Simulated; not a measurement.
# Optical response of a layer of TlSe (model structure), part 2 of 2

A sheet has no bulk dielectric constant, so the results for TlSe (model structure) are given per area. The cell was made here by substitution or stacking, whether or not such a phase is known.

DFT, PBE, plane-wave PAW, default files, scalar-relativistic, independent-particle optical response without local fields.

So far: Set-up; Relaxation.

## 3. Ground state and bands

The self-consistent density comes first; it also tells whether there is a gap, which decides the occupations and the need for a Drude term.

This step: DFT, PBE, plane-wave PAW, default files, scalar-relativistic, ground state.

The cell differs from the one that the last finished run ended in (c 34.524 → 20.480 Å).

input.yaml

```yaml
crystal:
  lattice:
    - [4.2377166815, 0.0, 0.0]
    - [-2.1188583408, 3.6699703002, 0.0]
    - [0.0, 0.0, 20.48]
  atoms:
    - { symbol: Tl, position: [0.0, 0.0, 0.5709971777] }
    - { symbol: Tl, position: [0.0, 0.0, 0.4290028223] }
    - { symbol: Se, position: [0.3333333333, 0.6666666667, 0.6338367221] }
    - { symbol: Se, position: [0.3333333333, 0.6666666667, 0.3661632779] }
kpoints:
  mp_grid: { grid: [7, 7, 1] }
  band_path:
    path:
      - [0.0, 0.0, 0.0]
      - [0.5, 0.0, 0.0]
      - [0.33333333, 0.33333333, 0.0]
      - [0.0, 0.0, 0.0]
    npoints: 20
scf:
  occupations: { method: fermi_dirac, width: 0.05 }
  n_extra_bands: 8
hamiltonian:
  xc: pbe
  pseudopotentials: { kind: paw }
output:
  forces: true
  stress: true
  populations: true
  write_bands: true
  write_density: true
  write_potential: true
  elf: true
  volumetric_format: npy
```

Command:

```
$ dft run input.yaml --threads 4 --pin off --max-ram 8192MiB --backend cpu --events-out ev --progress --plain --runs-dir out
```

Numbers of over 12 decimals in the logs are rounded to 6 here.

What it wrote:

```text
[...]
Crystal: 4 atoms, lattice volume = 318.511 Å³
Basis set: ecut = 420 eV, 6195 PW (Γ), exchange–correlation on 60×60×288 points (8 copies of the dense FFT grid, shifted against one another)
Bands: 37, of which v1, the nominal top of the filled ones, is band 29 counted from 1 (28 counted from 0)
Symmetry: 12 space group operations
[...]
k-points: 8 of 49 (time reversal used)
[...]
SCF iter   1: F=—  HF=-33827.157972 eV  |F-HF|=—  |Δ(HF+E_count)|=         —  Δρ=2.25e-3  dr2=1.82e-2  ethr=1.77e-3  ⟨swp⟩=6.9  Hψ=1380  notcnv=0  defer=4
[...]
SCF iter   7: F=-33827.154393 eV  HF=-33827.154393 eV  |F-HF|=4.19e-8  |Δ(HF+E_count)|=   2.42e-7  Δρ=2.16e-6  dr2=1.25e-8  ethr=1.72e-10  ⟨swp⟩=16.8  Hψ=2187  notcnv=0
SCF 1 converged in 7 iterations: F = -33827.154393 eV  dr2 = 1.25e-8
[...]
NSCF: frozen V_eff on 61 k-points
WARN: The output density's exchange-correlation potential varies sharply where the density is thin. Do not read a vacuum level from v_tot or v_xc, or from such a field of the output density. On a cell that repeats whose density bears no net charge and no dipole along the vacuum's axis use v_es (v_loc + v_h of the components); under efield.dipole_correction with no amplitude use v_es + v_field, which holds any externa [...]
SCF converged after 7 iterations
Free energy (F): -33827.154393 eV
[...]
Internal energy: -33827.153964 eV  (E = F + TS)
E sigma→0 (E₀):  -33827.154179 eV
Entropy (-TS):   -0.000429 eV (-0.107 meV/atom)
Fermi energy:    -0.710213 eV
[...]
--- Forces (eV/Å), atoms counted from 1 ---
  atom   1  Tl     0.00000000     0.00000000     0.00668107
  atom   2  Tl     0.00000000     0.00000000    -0.00668107
  atom   3  Se    -0.00000000     0.00000000    -0.00245787
  atom   4  Se    -0.00000000     0.00000000     0.00245787
  max |Σ_I F_I| component: 4.97e-17 eV/Å
--- Stress (GPa, compression-positive) ---
        0.009244      -0.000000       0.000000
        0.000000       0.009244       0.000000
        0.000000       0.000000       0.002920
  P = ⅓ Tr σ = 0.0071 GPa (0.071 kbar)
--- Band table (eV; the first three rows and the last of 8) ---
  k-point 0: bands = [... 25 lower, -1.5745, -1.4865, -1.4865, -1.0944, -0.5073, 1.1488, 3.7861, 3.7861, ... 4 higher]
  k-point 1: bands = [... 25 lower, -2.1483, -1.7736, -1.6594, -1.0108, 0.1314, 1.8383, 2.9749, 3.9436, ... 4 higher]
  k-point 2: bands = [... 25 lower, -2.5515, -2.1710, -2.0084, -1.2600, 0.3704, 1.5908, 3.3776, 3.5842, ... 4 higher]
  k-point 7: bands = [... 25 lower, -3.2721, -2.7474, -2.2328, -1.9680, 0.6096, 2.0348, 3.0551, 4.1756, ... 4 higher]
--- Löwdin populations: 4 sites ---
  site symbol       q [e]
     0     Tl     12.8168
     1     Tl     12.8168
     2     Se     16.1297
     3     Se     16.1297
  spilling = 0.001844 (of n_electrons = 58.000000)
```

It took 5.1 s on 4 threads of AMD EPYC 9R14 (Zen 4), shared host; peak memory 0.89 GiB; 19 s of CPU time.

In the SCF lines HF is the Harris–Foulkes energy and dr2 the Hartree energy of the density residual, in eV; the loop may stop once dr2 is under the threshold and the program's other checks hold. Hψ counts applications of the Hamiltonian.

This step gave:

| Property | Result |
| --- | --- |
| free energy | -33827.1544 eV |
| Fermi energy | -0.7102 eV |
| gap by band count | 0.5034 eV |
| electrons | 58 |
| symmetry operations | 12 |
| gap on the path | 0.5001 eV |
| least direct gap on the path | 0.5870 eV |

There is a gap, 0.50 eV on the path, so no carriers' term is needed. The cell is left with forces up to 0.01 eV/Å after its relaxation.

The electronic bands at the labelled points (eV, zero at the Fermi level; v1 is the highest filled band, c1 the lowest empty one):

```
point     v4     v3     v2     v1    c1    c2    c3    c4
    Γ  -0.86  -0.78  -0.78  -0.38  0.20  1.86  4.50  4.50
    M  -1.79  -1.78  -1.58  -1.19  0.77  2.09  4.03  4.12
    K  -2.69  -1.85  -1.49  -1.45  1.34  2.68  3.77  4.83
    Γ  -0.86  -0.78  -0.78  -0.38  0.20  1.86  4.50  4.50
```

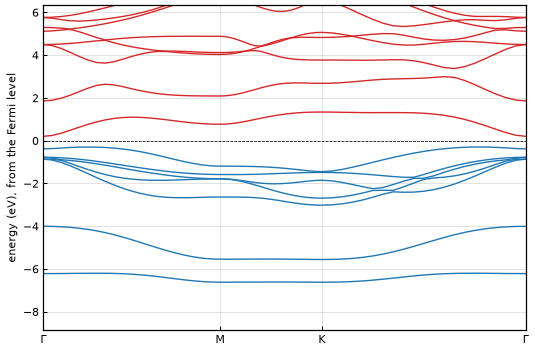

Electronic bands along the path; lines of filled and empty bands in two colours.

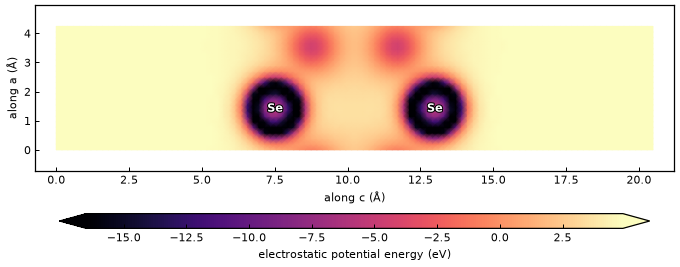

Electrostatic potential energy in the ca plane at fractional y = 0.667, with atoms of Se within 0.2 Å of it. With pseudopotentials it is smooth inside the atoms' cores, unlike the true potential.

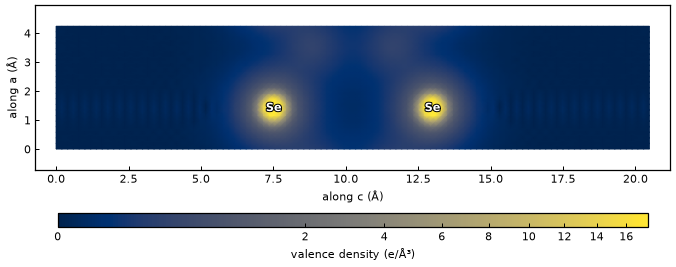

Valence density in the ca plane at fractional y = 0.667, with atoms of Se within 0.2 Å of it. It is the smooth field of the valence electrons, not physical close to the nuclei. The colour scale is stretched toward low values.

## 4. Spectrum

With the density converged, the vertical transitions are summed over the zone.

This step: DFT, PBE, plane-wave PAW, default files, scalar-relativistic, independent-particle optical response without local fields.

input.yaml, the sections that differ from step 3:

```yaml
kpoints:
  mp_grid: { grid: [7, 7, 1] }
scf:
  occupations: { method: fixed }
output:
  optics:
    e_range: [0, 15]
    de: 0.05
    sigma: 0.1
    nscf_kmesh: { grid: [15, 15, 1] }
    bands: { spectra_wanted_up_to: 15 }
# crystal, hamiltonian: as in step 3
```

What it wrote:

```text
[...]
Crystal: 4 atoms, lattice volume = 318.511 Å³
Basis set: ecut = 420 eV, 6195 PW (Γ)
Bands: 35, of which v1, the nominal top of the filled ones, is band 29 counted from 1 (28 counted from 0)
Symmetry: 12 space group operations
[...]
k-points: 8 of 49 (time reversal used)
[...]
SCF iter   1: F=—  HF=-33827.157944 eV  |F-HF|=—  |Δ(HF+E_count)|=         —  Δρ=2.25e-3  dr2=1.81e-2  ethr=1.77e-3  ⟨swp⟩=5.1  Hψ=1034  notcnv=0  defer=32
[...]
SCF iter  10: F=-33827.154347 eV  HF=-33827.154347 eV  |F-HF|=1.46e-11  |Δ(HF+E_count)|=  2.91e-11  Δρ=3.31e-8  dr2=3.71e-12  ethr=1.00e-12  ⟨swp⟩=11.8  Hψ=1218  notcnv=0
SCF 1 converged in 10 iterations: F = -33827.154347 eV  dr2 = 3.71e-12
[...]
output.optics: what the bands over the 96 summed would add to eps1, eps2 and the energy-loss function is held between a lower and an upper bound (8 Lanczos steps). eps1, eps2 and their loss function (loss_summed_bands) are given on every row as the summed bands alone make them. Along an axis, on a row where the two bounds hold the loss function to about 1 % of the greater of itself and 0.5 % of |1/eps|, its cell (loss_completed) is given, with the completed eps1 and eps2 that it is formed of (a cell that is left empty reads nan in the table and null in the record). The two bounds hold it so along every axis on all 301 rows up to 15.000 eV. [rest of the remark cut]
SCF converged after 10 iterations
Free energy (F): -33827.154347 eV
[...]
Internal energy: -33827.154347 eV  (E = F + TS)
E sigma→0 (E₀):  -33827.154347 eV
Fermi energy:    -1.010736 eV
[...]
--- Band table (eV; the first three rows and the last of 8) ---
  k-point 0: bands = [... 25 lower, -1.5745, -1.4866, -1.4866, -1.0943, -0.5074, 1.1488, 3.7861, 3.7861, ... 2 higher]
  k-point 1: bands = [... 25 lower, -2.1483, -1.7736, -1.6594, -1.0107, 0.1313, 1.8383, 2.9749, 3.9436, ... 2 higher]
  k-point 2: bands = [... 25 lower, -2.5514, -2.1710, -2.0084, -1.2599, 0.3703, 1.5908, 3.3776, 3.5842, ... 2 higher]
  k-point 7: bands = [... 25 lower, -3.2721, -2.7473, -2.2327, -1.9680, 0.6096, 2.0349, 3.0551, 4.1757, ... 2 higher]
```

Elapsed: 52 s, on 4 threads; peak memory 1.7 GiB.

This step gave:

* static polarisability along x: 7.143 Å
* onset (0.5 % absorbance, or the direct gap if higher): 0.9109 eV
* strongest absorbance peak: 3.869 eV
* peak absorbance: 23.86 %
* least direct gap on the mesh: 0.5870 eV
* bands summed: 96
* spectra valid up to: 21.06 eV
* program's estimate of the k-sum error in Im epsilon: 0.11 %
* electrons in the f-sum: 27.41

The absorbance of the free sheet, E ∥ x or y has structure finer than the step of the table below, so its rows give means over 0.5 eV, whole bins alone (the curve runs from 0 to 15 eV). Peaks (eV: height): 2.45: 17.8, 2.85: 17.4, 3.85: 23.7, 5.05: 16.3, 5.70: 19.9, 9.10: 9.92, 13.85: 5.30.

Table of absorbance of the free sheet, E ∥ x or y by photon energy; means over each step:

```
photon energy (eV)  absorbance of the free sheet, E ∥ x or y (%)
               0.5                                        8.0e-5
               1.0                                          1.56
               1.5                                          2.76
               2.0                                          3.62
               2.5                                          14.0
               3.0                                          12.5
               3.5                                          7.59
               4.0                                          17.4
               4.5                                          9.86
               5.0                                          15.2
               5.5                                          14.6
               6.0                                          16.9
               6.5                                          13.4
               7.0                                          9.39
               7.5                                          5.97
               8.0                                          5.40
               8.5                                          5.37
               9.0                                          8.43
               9.5                                          8.06
              10.0                                          6.35
              10.5                                          6.08
              11.0                                          5.49
              11.5                                          5.01
              12.0                                          4.61
              12.5                                          2.78
              13.0                                          2.67
              13.5                                          4.02
              14.0                                          4.00
              14.5                                          3.46
```

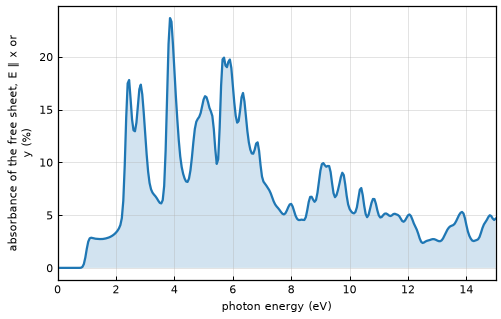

Absorbance of the free sheet, E ∥ x or y, plotted against photon energy.

The Im polarisability per area, E ∥ x or y has structure finer than the step of the table below, so its rows give means over 1 eV, whole bins alone (the curve runs from 0 to 15 eV). Peaks (eV: height): 2.4: 14.1, 2.9: 11.7, 3.9: 13.0, 5.0: 6.10, 5.7: 6.96.

Im polarisability per area, E ∥ x or y against photon energy; means over each step:

```
photon energy (eV)  Im polarisability per area, E ∥ x or y (Å)
                 1                                        1.96
                 2                                        4.93
                 3                                        7.16
                 4                                        6.20
                 5                                        4.94
                 6                                        5.32
                 7                                        2.32
                 8                                        1.08
                 9                                        1.49
                10                                        1.16
                11                                       0.806
                12                                       0.595
                13                                       0.357
                14                                       0.445
```

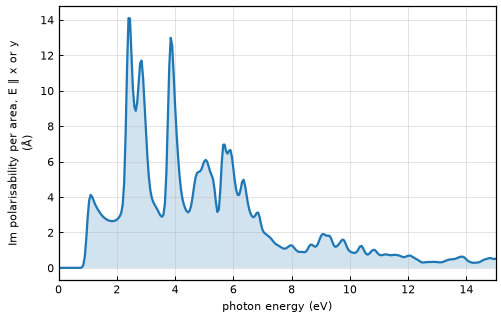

Im polarisability per area, E ∥ x or y, plotted against photon energy.

Table of Re polarisability per area, E ∥ x or y by photon energy:

```
photon energy (eV)  Re polarisability per area, E ∥ x or y (Å)
                 0                                        7.14
                 2                                        8.62
                 4                                       -2.69
                 6                                       -2.96
                 8                                       -1.42
                10                                       -1.30
                12                                      -0.819
                14                                      -0.636
```

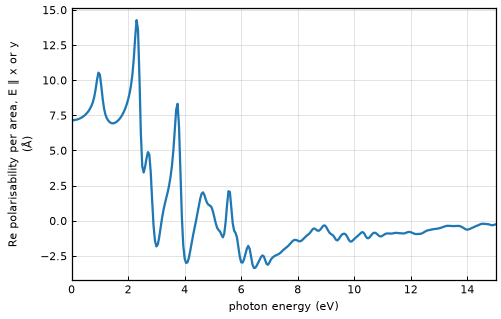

Re polarisability per area, E ∥ x or y, plotted against photon energy.

## 5. Static response with local fields

Perturbation theory gives the static response with local fields and the functional's kernel, and it needs no empty bands.

This step: DFT, PBE, plane-wave PAW, default files, scalar-relativistic, static field response by perturbation theory with local fields.

input.yaml, the sections that differ from step 4:

```yaml
crystal:
  lattice:
    - [4.2377166815, 0.0, 0.0]
    - [-2.1188583408, 3.6699703002, 0.0]
    - [0.0, 0.0, 20.48]
  atoms:
    - { symbol: Tl, position: [0.0, 0.0, 0.5709971777] }
    - { symbol: Tl, position: [0.0, 0.0, 0.4290028223] }
    - { symbol: Se, position: [0.3333333333, 0.6666666667, 0.6338367221] }
    - { symbol: Se, position: [0.3333333333, 0.6666666667, 0.3661632779] }
  periodic: [true, true, false]
dielectric: {}
# kpoints, scf, hamiltonian: as in step 4
# output: removed
```

What it wrote:

```text
[...]
Warning: crystal.symmetry: narrowed to the stabiliser of the run's FFT grids — unitary ops 12 → 6. A dielectric: run reduces its k-points by its symmetry operations and, unless it solves one direction alone, fills in the field directions that it does not solve by them, which is exact only for operations that map its FFT grids onto themselves: under any other, a row that it fills in would bear another direction's share of the grids' error, or an atom's Born charges a like atom's. Excluded: 6 operations. The run can therefore solve more perturbations, solve them on more k-points, or both, and cost more. [rest of the remark cut]
[...]
Crystal: 4 atoms, lattice volume = 540.658 Å³
Basis set: ecut = 420 eV, 10503 PW (Γ), exchange–correlation on 60×60×480 points (8 copies of the dense FFT grid, shifted against one another)
Bands: 35, of which v1, the nominal top of the filled ones, is band 29 counted from 1 (28 counted from 0)
Symmetry: 12 space group operations
k-points: 16 of 49 (irreducible under 2 space group operations, time reversal used)
[...]
SCF iter   1: F=—  HF=-33827.157296 eV  |F-HF|=—  |Δ(HF+E_count)|=         —  Δρ=1.73e-3  dr2=1.87e-2  ethr=1.77e-3  ⟨swp⟩=6.2  Hψ=2231  notcnv=0  defer=64
[...]
SCF iter   9: F=-33827.154314 eV  HF=-33827.154314 eV  |F-HF|=7.86e-10  |Δ(HF+E_count)|=   7.55e-9  Δρ=1.12e-7  dr2=7.25e-11  ethr=1.00e-12  ⟨swp⟩=18.0  Hψ=3376  notcnv=0
SCF 1 converged in 9 iterations: F = -33827.154314 eV  dr2 = 7.25e-11
[...]
DFPT response loops at Γ: preconditioner auto → none (the input reference at scf.mixing.eps_inf says where Resta's filter doesn't serve); β = 0.50; Broyden in place of MSR1
── the response to a field inside a basis, on 10×10×1 k-points: an SCF that follows is theirs, and a resumed run solves both again ──
Bands: 30, of which v1, the nominal top of the filled ones, is band 29 counted from 1 (28 counted from 0)
k-points: 30
[...]
Eigensolver: Dense (30 Hₖ)
SCF iter   1: F=—  HF=-33827.129597 eV  |F-HF|=—  |Δ(HF+E_count)|=         —  Δρ=6.47e-5  dr2=1.77e-5  ethr=1.00e-1
[...]
SCF iter   4: F=-33827.129601 eV  HF=-33827.129601 eV  |F-HF|=9.41e-8  |Δ(HF+E_count)|=   1.57e-7  Δρ=2.97e-6  dr2=5.49e-8  ethr=3.05e-9
SCF 1 converged in 4 iterations: F = -33827.129601 eV  dr2 = 5.49e-8
[...]
SCF converged after 9 iterations
Free energy (F): -33827.154314 eV
[...]
Internal energy: -33827.154314 eV  (E = F + TS)
E sigma→0 (E₀):  -33827.154314 eV
Fermi energy:    -5.888852 eV
[...]
--- Band table (eV; the first three rows and the last of 16) ---
  k-point 0: bands = [... 25 lower, -6.4526, -6.3647, -6.3647, -5.9725, -5.3855, -3.7293, -1.0920 (-1.0920°), -1.0920 (-1.0920°), ... 2 higher]
  k-point 1: bands = [... 25 lower, -7.0264, -6.6517, -6.5376, -5.8889, -4.7468, -3.0399, -1.9031, -0.9345 (-0.9345°), ... 2 higher]
  k-point 2: bands = [... 25 lower, -7.4296, -7.0491, -6.8866, -6.1380, -4.5078, -3.2873, -1.5005, -1.2940, ... 2 higher]
  k-point 15: bands = [... 25 lower, -7.6631, -7.5635, -7.2401, -6.4090, -4.3786, -2.9642, -1.5000, -1.1697, ... 2 higher]
  ° read free of the cell's end (the report's vacuum.weakly_bound_levels)
--- Dielectric response (ions clamped): 3 representative field directions + reference, inside a basis on a mesh of 100 k-points (Σ response iterations 18) ---
  ε∞ (high-frequency dielectric tensor):
        3.361452     0.000000     0.000000
        0.000000     3.361452     0.000000
        0.000000     0.000000     1.217835
  α∞ (the layer's polarisability for a field applied outside it; Å, Gaussian; ε∞ is over the cell's 34.764 Å):
        6.532776     0.000000     0.000000
        0.000000     6.532776     0.000000
        0.000000     0.000000     0.602625
  Born effective charges Z* (e; rows j = field, columns β = displacement):
    site 0:
         2.89769   -0.00000   -0.00000
         0.00000    2.89769   -0.00000
        -0.00000    0.00000    0.13879
    site 1:
         2.89769   -0.00000   -0.00000
        -0.00000    2.89769    0.00000
         0.00000   -0.00000    0.13879
    site 2:
        -2.89769    0.00000    0.00000
         0.00000   -2.89769    0.00000
        -0.00000    0.00000   -0.13879
    site 3:
        -2.89769    0.00000    0.00000
         0.00000   -2.89769   -0.00000
         0.00000   -0.00000   -0.13879
  Z* charge neutrality: 9.277e-3 e pre-enforcement
  solved inside a basis spanned on kpoints, on 10×10×1 k-points transformed towards the longest dipole: ε∞ is read to err by 1.4e-2, Z* by 2.1e-2 e (field_mesh: kpoints solves on kpoints); Z* is corrected for what the basis lacks
```

Elapsed: 64 s, on 4 threads; peak memory 2.2 GiB.

Read-outs, printed or worked out from the files:

```
static polarisability along x : 6.533 Å
```

Polarisability per area with local fields (Å):

```
6.53 0.00 0.00
0.00 6.53 0.00
0.00 0.00 0.60
```

Diagonal elements. Born, by row:

```
atom  Z*xx (e)  Z*yy (e)  Z*zz (e)
 Tl1     2.898     2.898     0.139
 Tl2     2.898     2.898     0.139
 Se3    -2.898    -2.898    -0.139
 Se4    -2.898    -2.898    -0.139
```

The principal values of the polarisability per area with local fields are 0.60, 6.53 and 6.53 Å.

## 6. What came out

```yaml
gap_on_the_path: 0.500 eV
least_direct_gap_on_the_path: 0.587 eV
static_polarisability_along_x: 7.14 Å
onset_0p5_absorbance_or_the_direct_gap_if_higher: 0.911 eV
strongest_absorbance_peak: 3.87 eV
peak_absorbance: 23.9 %
static_polarisability_along_x_static_response_with_local_fields: 6.53 Å
```

What this shows: At this level (PBE, independent particles) the TlSe sheet has a static in-plane polarisability of 7.14 Å (6.53 Å with local fields) and absorbs 6.3 % of green light at normal incidence. The gap is indirect (0.50 eV), so absorption without phonons can begin only at the direct gap of 0.59 eV. In the base run the highest peak of the absorbance is 23.9 % of normally incident light, at 3.87 eV (E ∥ x, up to 15 eV). With local fields and the functional's kernel the static response is 6.53 against 7.14 for independent particles (-9 %). In the base spectrum excitons and phonon-assisted transitions are missing, and so are local fields; PBE gaps are as a rule too small, which pulls the onset down and the polarisability up, while the missing spin-orbit coupling works the other way with such heavy atoms. In the base run ε includes the program's bounded estimate of what the bands above those summed add. Spin-orbit coupling is left out although heavy atoms are present. In the base run the cell is 20.5 Å high, and the in-plane polarisability is (ε − 1) times that height over 4π; a run in another cell uses its own height.

[Logs are printed without paths, hosts, clocks, repeated set-up lines and the standing remarks that a program may print on its own settings, such as how far it seeks lower states.]

[Hosts, paths, dates, database ids (printed as entryN), source tags and the programs' standing remarks are cut or masked in the printed files.]
